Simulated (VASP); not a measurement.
# Density of states of BaHfO₃

BaHfO₃ (space group Pm3̄m, No. 221), a = 4.171 Å. Computed with r²SCAN in VASP (7 × 7 × 7 k-points). The cell was relaxed with r²SCAN. Zero is the top of the valence band.

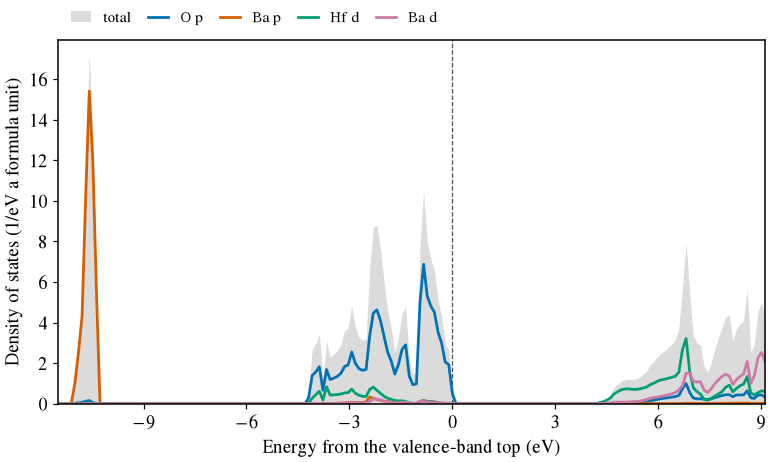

## Exercises

1. How wide is the gap?
2. What is the uppermost eV of filled states made of?
3. What makes up the first eV above the gap?

## Answers

1. 4.18 eV on this mesh, 4.12 eV along a band path.
2. Mostly O p (about 65 %).
3. Mostly Hf d (about 60 %).

Gaps from r²SCAN tend to be too small. Shares are parts of the total, and like the curves by orbital they count only what lies inside spheres round the atoms. Spin–orbit coupling is left out.

Measured cost: 30 s on 4 MPI ranks of AMD EPYC 9R45 (Zen 5), shared host (VASP, SCF and DOS, r2SCAN, BaHfO3, 5 atoms, k-mesh 7×7×7, cutoff 520 eV).
